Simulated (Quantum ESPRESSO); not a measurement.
## NiHO2 monolayer: Hubbard U from linear response

Wanted: U for Ni in NiHO2 monolayer without fitting to experiment.

Program: Quantum ESPRESSO 7.5. Level of theory: functionals named at each step; plane waves, U on orthogonalised atomic orbitals unless named otherwise, collinear spin, no spin–orbit coupling. Results are calculated unless marked as measured.

## 1. The starting structure

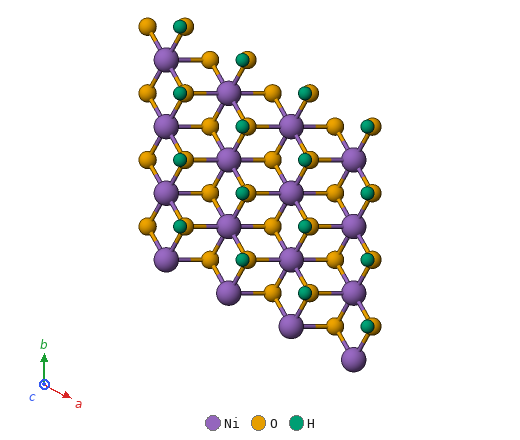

Start, viewed from above; nickel purple, oxygen orange, hydrogen teal. 4×4×1 cells are drawn.

The cell holds 4 atoms: 1 Ni, 2 O and 1 H. Its edges and angles: a = 3.032 Å, b = 2.853 Å, c = 18.051 Å, α = 90.0°, β = 90.0°, γ = 118.1°. It derives from NiHO2. one layer cut from the bulk crystal, unrelaxed, 15 A of vacuum. Vacuum lies along c.

The cell comes from a database of computed structures, and need not be the one that the compound takes in experiment.

## 2. The magnetic state

The response depends on the magnetic state, so a state is chosen first, with a typed U.

3 starts were run under PBE with U = 5.7 eV on Ni d, ortho-atomic projectors, Quantum ESPRESSO with GBRV potentials; the lowest per atom is taken, and its run is shown. Energies are taken at zero occupation width.

Input file pw.in:

```
&control
  calculation = 'scf'
  prefix = 'pw'
  outdir = './tmp/'
  pseudo_dir = './pseudo/'
  verbosity = 'low'
/
&system
  ibrav = 0
  nat = 4
  ntyp = 3
  ecutwfc = 45
  ecutrho = 360
  nbnd = 25
  occupations = 'smearing'
  smearing = 'fd'
  degauss = 0.00367493
  nspin = 2
  starting_magnetization(1) = 0.1111
/
&electrons
  conv_thr = 1.0e-08
  electron_maxstep = 120
  mixing_beta = 0.3
  mixing_mode = 'plain'
/
ATOMIC_SPECIES
  Ni 58.6934 Ni.upf
  O 15.9990 O.upf
  H 1.0080 H.upf
CELL_PARAMETERS angstrom
  3.03225304 -0.00000003 0.00000000
  -1.34170704 2.51726298 0.00000000
  0.00000000 0.00000000 18.05109200
ATOMIC_POSITIONS crystal
  Ni 0.41881500 0.20940800 0.46967300
  O 0.71745500 0.85872800 0.52531400
  O 0.11971900 0.55986000 0.41548700
  H 0.63940300 0.81970200 0.58451300
K_POINTS automatic
  8 8 1 0 0 0
HUBBARD {ortho-atomic}
U Ni-3d 5.7
```

The run is started by

```console
$ OMP_NUM_THREADS=1 mpirun -n 4 pw.x -nk 4 -in pw.in > pw.out
```

The log of the run:

```text
Program PWSCF v.7.5 starts
[...]
unit-cell volume          =     929.8098 (a.u.)^3
     number of atoms/cell      =            4
[...]
number of electrons       =        31.00
     number of Kohn-Sham states=           25
     kinetic-energy cutoff     =      45.0000  Ry
     charge density cutoff     =     360.0000  Ry
     scf convergence threshold =      1.0E-08
[...]
Exchange-correlation=  SLA  PW   PBX  PBC
[...]
Hubbard projectors: ortho-atomic
     Hubbard parameters of DFT+U (Dudarev formulation) in eV:
[...]
atomic species   magnetization
[...]
number of k points=    34  Fermi-Dirac smearing, width (Ry)=  0.0037
[...]
Number of occupied Hubbard levels =    8.0000
     Atomic wfc used for Hubbard projectors are orthogonalized
[...]
iteration #  1     ecut=    45.00 Ry     beta= 0.30
[...]
Number of occupied Hubbard levels =    2.6715
     total energy              =    -391.86822918 Ry
     estimated scf accuracy    <      44.21278570 Ry
     total magnetization       =     2.60 Bohr mag/cell
     absolute magnetization    =     2.64 Bohr mag/cell
     iteration #  2     ecut=    45.00 Ry     beta= 0.30
[...]
total energy              =    -408.07358239 Ry
     estimated scf accuracy    <      25.47102007 Ry
     total magnetization       =     0.19 Bohr mag/cell
     absolute magnetization    =     0.22 Bohr mag/cell
[...]
------ SPIN DOWN ----------
[...]
k = 0.3750 0.6516 0.0000 (  4743 PWs)   bands (ev):
[...]
k = 0.3750-0.2518 0.0000 (  4747 PWs)   bands (ev):
[...]
k = 0.3750-0.1013 0.0000 (  4734 PWs)   bands (ev):
[...]
k = 0.3750 0.0493 0.0000 (  4762 PWs)   bands (ev):
[...]
k =-0.5000-0.1159 0.0000 (  4764 PWs)   bands (ev):
[...]
k =-0.5000 0.0346 0.0000 (  4750 PWs)   bands (ev):
[...]
k =-0.5000 0.1852 0.0000 (  4743 PWs)   bands (ev):
[...]
9.8033
          k =-0.5000-0.8688 0.0000 (  4752 PWs)   bands (ev):
[...]
-6.5349  -6.1418  -5.9053  -5.3124  -4.9510  -4.4113  -3.0506   0.6393
     1.1682   3.0737   4.9284   7.5140   7.8895   8.6312   9.1297   9.3028
     9.5148
     the Fermi energy is    -1.7135 ev
!    total energy              =    -408.76092633 Ry
     estimated scf accuracy    <          8.9E-09 Ry
     smearing contrib. (-TS)   =      -0.00058534 Ry
     internal energy E=F+TS    =    -408.76034099 Ry
     The total energy is F=E-TS. E is the sum of the following terms:
     one-electron contribution =   -2054.54346134 Ry
     hartree contribution      =    1030.22112745 Ry
     xc contribution           =     -50.65291086 Ry
     ewald contribution        =     666.09106836 Ry
     Hubbard energy            =       0.12383540 Ry
     total magnetization       =     1.00 Bohr mag/cell
     absolute magnetization    =     1.73 Bohr mag/cell
     convergence has been achieved in  24 iterations
=------------------------------------------------------------------------------=
   JOB DONE.
=------------------------------------------------------------------------------=
```

The job ended after 91 s (4 MPI ranks of Arm Neoverse V1, shared host; peak memory 0.9 GiB).

| start | atoms | final state | energy (meV an atom) |
| --- | --- | --- | --- |
| parallel + | 4 | ferromagnetic | 0.0 |
| compensated q=(0,1/2,0) +− | 8 | antiferromagnetic | 5.9 |
| compensated q=(1/2,0,0) +− | 8 | antiferromagnetic | 0.2 |

Spin moment in the sphere by atom:

| atom | spin moment in the sphere (μB) |
| --- | --- |
| Ni1 | 1.25 |
| O2 | 0.01 |
| O3 | -0.15 |
| H4 | 0.00 |

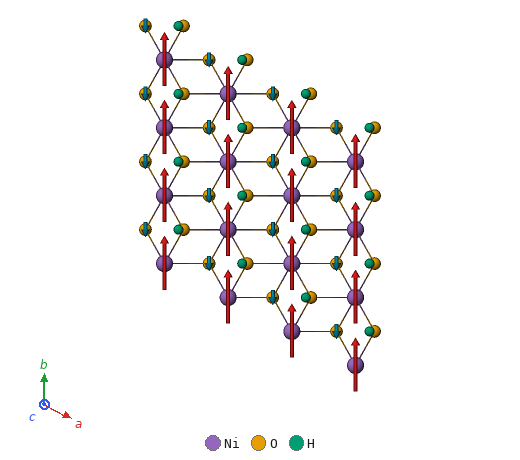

Spin moment in the sphere as arrows, the longest 1.25 μB. Up and down stand for the sign. Arrows give size and sign along the axis of quantisation, drawn up and down the page. Each arrow also spans its atom, so small moments look longer than they are. The two directions have two colours. 4×4×1 cells are drawn.

## 3. Reference state for the response (PBE, q = 0 alone, QE, GBRV)

The response needs a tightly converged ground state with the Hubbard machinery on and a vanishing or chosen U.

The potential files are GBRV's for PBE; pw.x takes the functional from them.

Edit pw.in of step 2 so:

```diff
@@ -18,6 +18,6 @@
   nspin = 2
-  starting_magnetization(1) = 0.1111
+  starting_magnetization(1) = 0.0778
 /
 &electrons
-  conv_thr = 1.0e-08
+  conv_thr = 1.0e-11
   electron_maxstep = 120
@@ -40,4 +40,4 @@
 K_POINTS automatic
-  8 8 1 0 0 0
+  7 7 1 0 0 0
 HUBBARD {ortho-atomic}
-U Ni-3d 5.7
+U Ni-3d 1e-08
```

The log of the run:

```text
[banner, memory and clock lines left out]
Program PWSCF v.7.5 starts
[...]
unit-cell volume          =     929.8098 (a.u.)^3
     number of atoms/cell      =            4
[...]
number of electrons       =        31.00
     number of Kohn-Sham states=           25
     kinetic-energy cutoff     =      45.0000  Ry
     charge density cutoff     =     360.0000  Ry
     scf convergence threshold =      1.0E-11
[...]
Exchange-correlation=  SLA  PW   PBX  PBC
[...]
Hubbard projectors: ortho-atomic
     Hubbard parameters of DFT+U (Dudarev formulation) in eV:
[...]
atomic species   magnetization
[...]
number of k points=    25  Fermi-Dirac smearing, width (Ry)=  0.0037
[...]
Number of occupied Hubbard levels =    8.0000
     Atomic wfc used for Hubbard projectors are orthogonalized
[...]
iteration #  1     ecut=    45.00 Ry     beta= 0.30
[...]
Number of occupied Hubbard levels =    1.2733
     total energy              =    -381.85406778 Ry
     estimated scf accuracy    <      65.63826250 Ry
     total magnetization       =     0.47 Bohr mag/cell
     absolute magnetization    =     0.48 Bohr mag/cell
     iteration #  2     ecut=    45.00 Ry     beta= 0.30
[...]
total energy              =    -409.95502666 Ry
     estimated scf accuracy    <      33.32434802 Ry
     total magnetization       =     0.12 Bohr mag/cell
[...]
7.5362
          k = 0.0000 0.1721 0.0000 (  4714 PWs)   bands (ev):
[...]
7.9989
          k = 0.0000 0.3442 0.0000 (  4717 PWs)   bands (ev):
[...]
8.6790
[...]
k = 0.1429-0.4401 0.0000 (  4742 PWs)   bands (ev):
[...]
k = 0.1429-0.2680 0.0000 (  4724 PWs)   bands (ev):
[...]
k = 0.1429-0.0959 0.0000 (  4714 PWs)   bands (ev):
[...]
------ SPIN DOWN ----------
[...]
k = 0.4286 0.7447 0.0000 (  4752 PWs)   bands (ev):
[...]
k = 0.4286-0.2878 0.0000 (  4742 PWs)   bands (ev):
[...]
k = 0.4286-0.1157 0.0000 (  4741 PWs)   bands (ev):
[...]
9.6430
          k = 0.4286 0.0563 0.0000 (  4754 PWs)   bands (ev):
[...]
-6.7621  -5.6489  -4.8284  -4.1434  -2.7756  -2.5567  -2.2979  -0.8373
    -0.2551   1.7383   4.9452   6.2279   6.8972   7.6258   8.1439   9.0994
     9.7094
     the Fermi energy is    -1.2537 ev
!    total energy              =    -408.92315491 Ry
     estimated scf accuracy    <          7.3E-12 Ry
     smearing contrib. (-TS)   =      -0.00042908 Ry
     internal energy E=F+TS    =    -408.92272583 Ry
     The total energy is F=E-TS. E is the sum of the following terms:
     one-electron contribution =   -2054.63027094 Ry
     hartree contribution      =    1030.18419788 Ry
     xc contribution           =     -50.56772113 Ry
     ewald contribution        =     666.09106836 Ry
     Hubbard energy            =       0.00000000 Ry
     total magnetization       =     1.00 Bohr mag/cell
     absolute magnetization    =     1.03 Bohr mag/cell
     convergence has been achieved in  25 iterations
```

Run time: 73 s. Hardware: 4 MPI ranks; peak memory 0.86 GiB.

Read from the output:

```yaml
net_moment: 1 μB
final_state: ferromagnetic
largest_moment: 0.674 μB
```

The largest moment is 0.67 μB here against 1.25 μB in the state chosen above, so the response is measured on a state that differs from it.

## 4. PBE, q = 0 alone, QE, GBRV

The cheapest recipe shifts the site in the one cell. hp.x does this by perturbation theory on a saved ground state with a vanishing U.

Input file hp.in:

```
&inputhp
  prefix = 'pw'
  outdir = './tmp/'
  nq1 = 1, nq2 = 1, nq3 = 1
  conv_thr_chi = 1.0e-06
  iverbosity = 2
/
```

The run is started by

```console
$ OMP_NUM_THREADS=1 mpirun -n 4 hp.x -nk 4 -in hp.in > hp.out
```

The log of the run:

```text
[banner, memory and clock lines left out]
Program HP v.7.5 starts
[...]
Calculation of Hubbard parameters using the HP code based on DFPT
[...]
Exchange-correlation= PBE
[...]
unit-cell volume          =      929.8098 (a.u.)^3
     number of atoms/cell      =             4
[...]
Input Hubbard parameters (in eV):
[...]
The grid of q-points ( 1, 1, 1)  (  1 q-points ) :
[...]
Calculation for q #   1 = (   0.0000000   0.0000000   0.0000000 )
[...]
G cutoff =  299.4135  ( 107385 G-vectors)     FFT grid: ( 36, 36,216)
     G cutoff =  149.7068  (  37979 G-vectors)  smooth grid: ( 25, 24,150)
[...]
Atomic wfc used for the projector on the Hubbard manifold are orthogonalized
[...]
atom #  1   q point #   1   iter #   1
[...]
chi:   1  -0.3114496350
[...]
atom #  1   q point #   1   iter #   2
[...]
chi:   1   0.3849072254   residue:    0.6963568604
[...]
atom #  1   q point #   1   iter #   3
[...]
chi:   1  -0.0018255836   residue:    0.3867328090
[...]
atom #  1   q point #   1   iter #   4
[...]
chi:   1  -0.0963157464   residue:    0.0944901628
[...]
atom #  1   q point #   1   iter #   5
[...]
chi:   1  -0.0887015930   residue:    0.0076141534
[...]
atom #  1   q point #   1   iter #   6
[...]
chi:   1  -0.0821476267   residue:    0.0065539663
[...]
chi:   1  -0.0839883623   residue:    0.0018407357
[...]
atom #  1   q point #   1   iter #  15
[...]
chi:   1  -0.0840870704   residue:    0.0000083230
[...]
atom #  1   q point #   1   iter #  16
[...]
chi:   1  -0.0840881953   residue:    0.0000011249
[...]
atom #  1   q point #   1   iter #  17
[...]
chi:   1  -0.0840888951   residue:    0.0000006999
[...]
CONVERGENCE HAS BEEN REACHED
[...]
q #   1 =  0.000000000   0.000000000   0.000000000
     Post-processing calculation of Hubbard parameters ...
[...]
```

Elapsed: 3.6 min, on 4 MPI ranks; peak memory 1.2 GiB; 14 min of CPU time.

The response of each shell:

| site | electrons | χ₀ (1/eV) | χ (1/eV) | U (eV) |
| --- | --- | --- | --- | --- |
| Ni (site 1 of hp.x) | 8.258 | -0.3115 | -0.08409 | 8.68 |

For Ni the on-site elements alone give 1/χ₀ − 1/χ = 8.68 eV, and the program reports 8.68 eV from the full matrices.

Hubbard_parameters.dat:

```text
=-------------------------------------------------------------------------------=

                                 Hubbard U parameters:

       site n.  type  label  spin  new_type  new_label  manifold  Hubbard U (eV)
         1        1   Ni       1      1         Ni         3d       8.6814

  =-------------------------------------------------------------------------------=

          chi0 matrix :
   -0.311450

          chi matrix :
   -0.084089

        chi0^{-1} matrix :
   -3.210792

        chi^{-1} matrix :
  -11.892177

         Hubbard matrix :
    8.681385
```

U on Ni is 8.68 eV. All images of the site are shifted together here, so the value is not converged.

The response is measured on a state that is ferromagnetic, 0.7 μB.

## 5. SCF at the computed U (PBE+U (8.68 eV, computed), QE, GBRV)

A last run at the computed value shows what it does to the state.

Edit pw.in of step 3 so:

```diff
@@ -21,3 +21,3 @@
 &electrons
-  conv_thr = 1.0e-11
+  conv_thr = 1.0e-08
   electron_maxstep = 120
@@ -42,2 +42,2 @@
 HUBBARD {ortho-atomic}
-U Ni-3d 1e-08
+U Ni-3d 8.68
```

The run is started by

```console
$ OMP_NUM_THREADS=1 mpirun -n 4 pw.x -nk 4 -in pw.in > pw.out
```

The log of the run:

```text
[banner, memory and clock lines left out]
Program PWSCF v.7.5 starts
[...]
unit-cell volume          =     929.8098 (a.u.)^3
     number of atoms/cell      =            4
[...]
number of electrons       =        31.00
     number of Kohn-Sham states=           25
     kinetic-energy cutoff     =      45.0000  Ry
     charge density cutoff     =     360.0000  Ry
[...]
The total energy is F=E-TS. E is the sum of the following terms:
     one-electron contribution =   -2054.40243079 Ry
     hartree contribution      =    1030.18223680 Ry
     xc contribution           =     -50.70901903 Ry
     ewald contribution        =     666.09106836 Ry
     Hubbard energy            =       0.13230214 Ry
     total magnetization       =     1.00 Bohr mag/cell
     absolute magnetization    =     2.21 Bohr mag/cell
     convergence has been achieved in  29 iterations
[key lines of the parts left out:]
!    total energy              =    -408.70658883 Ry
the Fermi energy is    -1.9500 ev
```

Elapsed: 86 s, on 4 MPI ranks; peak memory 0.86 GiB; 5.7 min of CPU time.

Read from the output:

```yaml
net_moment: 1 μB
final_state: ferromagnetic
largest_moment: 1.49 μB
```

## 6. Reference state for the response (PBE, q-mesh 2×2×1, QE, GBRV)

The response needs a tightly converged ground state with the Hubbard machinery on and a vanishing or chosen U.

Edit pw.in of step 5 so:

```diff
@@ -21,3 +21,3 @@
 &electrons
-  conv_thr = 1.0e-08
+  conv_thr = 1.0e-11
   electron_maxstep = 120
@@ -40,4 +40,4 @@
 K_POINTS automatic
-  7 7 1 0 0 0
+  8 8 1 0 0 0
 HUBBARD {ortho-atomic}
-U Ni-3d 8.68
+U Ni-3d 1e-08
```

The log of the run:

```text
[banner, memory and clock lines left out]
Program PWSCF v.7.5 starts
[...]
unit-cell volume          =     929.8098 (a.u.)^3
     number of atoms/cell      =            4
[...]
number of electrons       =        31.00
     number of Kohn-Sham states=           25
     kinetic-energy cutoff     =      45.0000  Ry
     charge density cutoff     =     360.0000  Ry
[...]
The total energy is F=E-TS. E is the sum of the following terms:
     one-electron contribution =   -2054.63215778 Ry
     hartree contribution      =    1030.18637450 Ry
     xc contribution           =     -50.56784369 Ry
     ewald contribution        =     666.09106836 Ry
     Hubbard energy            =       0.00000000 Ry
     total magnetization       =     1.00 Bohr mag/cell
     absolute magnetization    =     1.03 Bohr mag/cell
     convergence has been achieved in  25 iterations
[key lines of the parts left out:]
!    total energy              =    -408.92308932 Ry
the Fermi energy is    -1.2304 ev
```

Wall time 94 s (4 MPI ranks); peak memory 0.82 GiB; 6.2 min of CPU time.

This step gave:

- net moment: 1 μB
- final state: ferromagnetic
- largest moment: 0.674 μB

The largest moment is 0.67 μB here against 1.25 μB in the state chosen above, so the response is measured on a state that differs from it.

## 7. PBE, q-mesh 2×2×1, QE, GBRV

A mesh of wavevectors stands for a supercell in which the shifted site is farther from its images. hp.x does this by perturbation theory on a saved ground state with a vanishing U.

Input file hp.in:

```
&inputhp
  prefix = 'pw'
  outdir = './tmp/'
  nq1 = 2, nq2 = 2, nq3 = 1
  conv_thr_chi = 1.0e-06
  iverbosity = 2
/
```

The run is started by

```console
$ OMP_NUM_THREADS=1 mpirun -n 4 hp.x -nk 4 -in hp.in > hp.out
```

The log of the run:

```text
Program HP v.7.5 starts
[...]
Calculation of Hubbard parameters using the HP code based on DFPT
[...]
Exchange-correlation= PBE
[...]
unit-cell volume          =      929.8098 (a.u.)^3
     number of atoms/cell      =             4
[...]
Input Hubbard parameters (in eV):
[...]
The grid of q-points ( 2, 2, 1)  (  4 q-points ) :
[...]
Calculation for q #   1 = (   0.0000000   0.0000000   0.0000000 )
[...]
G cutoff =  299.4135  ( 107385 G-vectors)     FFT grid: ( 36, 36,216)
     G cutoff =  149.7068  (  37979 G-vectors)  smooth grid: ( 25, 24,150)
[...]
Atomic wfc used for the projector on the Hubbard manifold are orthogonalized
[...]
atom #  1   q point #   1   iter #   1
[...]
chi:   1  -0.3119909667
[...]
atom #  1   q point #   1   iter #   2
[...]
chi:   1   0.3872948128   residue:    0.6992857794
[...]
atom #  1   q point #   1   iter #   3
[...]
chi:   1  -0.0017105788   residue:    0.3890053916
[...]
chi:   1  -0.0964051952   residue:    0.0946946164
[...]
CONVERGENCE HAS BEEN REACHED
[...]
Calculation for q #   2 = (  -0.0000000  -0.6022917   0.0000000 )
[...]
unit-cell volume          =     929.8098 (a.u.)^3
     number of atoms/cell      =            4
[...]
number of electrons       =        31.00
     number of Kohn-Sham states=           25
[...]
Number of occupied Hubbard levels =    8.2577
     Atomic wfc used for Hubbard projectors are orthogonalized
[...]
G cutoff =  299.4135  ( 107385 G-vectors)     FFT grid: ( 36, 36,216)
     G cutoff =  149.7068  (  37979 G-vectors)  smooth grid: ( 25, 24,150)
[...]
Atomic wfc used for the projector on the Hubbard manifold are orthogonalized
[...]
chi:   1  -0.6333127980
[...]
CONVERGENCE HAS BEEN REACHED
[...]
Calculation for q #   3 = (  -0.5000000  -0.2665012   0.0000000 )
[...]
unit-cell volume          =     929.8098 (a.u.)^3
     number of atoms/cell      =            4
[...]
number of electrons       =        31.00
     number of Kohn-Sham states=           25
     kinetic-energy cutoff     =      45.0000  Ry
     charge density cutoff     =     360.0000  Ry
     Exchange-correlation= PBE
[...]
Hubbard projectors: ortho-atomic
     Hubbard parameters of DFT+U (Dudarev formulation) in eV:
[...]
atomic species   magnetization
[...]
number of k points=    68  Fermi-Dirac smearing, width (Ry)=  0.0037
[...]
Number of occupied Hubbard levels =    8.2577
     Atomic wfc used for Hubbard projectors are orthogonalized
[...]
G cutoff =  299.4135  ( 107385 G-vectors)     FFT grid: ( 36, 36,216)
     G cutoff =  149.7068  (  37979 G-vectors)  smooth grid: ( 25, 24,150)
[...]
Atomic wfc used for the projector on the Hubbard manifold are orthogonalized
[...]
chi:   1  -0.7607098216
[...]
chi:   1  -0.0965325178   residue:    0.0009342144
[...]
atom #  1   q point #   3   iter #  11
      chi:   1  -0.0961919150   residue:    0.0003406028
[...]
atom #  1   q point #   3   iter #  12
```

Elapsed: 14 min, on 4 MPI ranks; peak memory 1.2 GiB.

The run was stopped unfinished when the time set aside for it ran out, so what it printed is not taken as a result.

(Continued in part 2 of 2.)

[Logs and program files are shortened in this print: banners, set-up blocks, solver, clock and traceback lines can be left out without a mark of their own.]

[Logs are printed without paths, hosts, clocks, repeated set-up lines and the standing remarks that a program may print on its own settings, such as how far it seeks lower states.]

[Hosts, paths, dates, database ids (printed as entryN), source tags and the programs' standing remarks are cut or masked in the printed files.]

[Where a cell is said to come from a database of computed structures, the database is the Materials Project.]
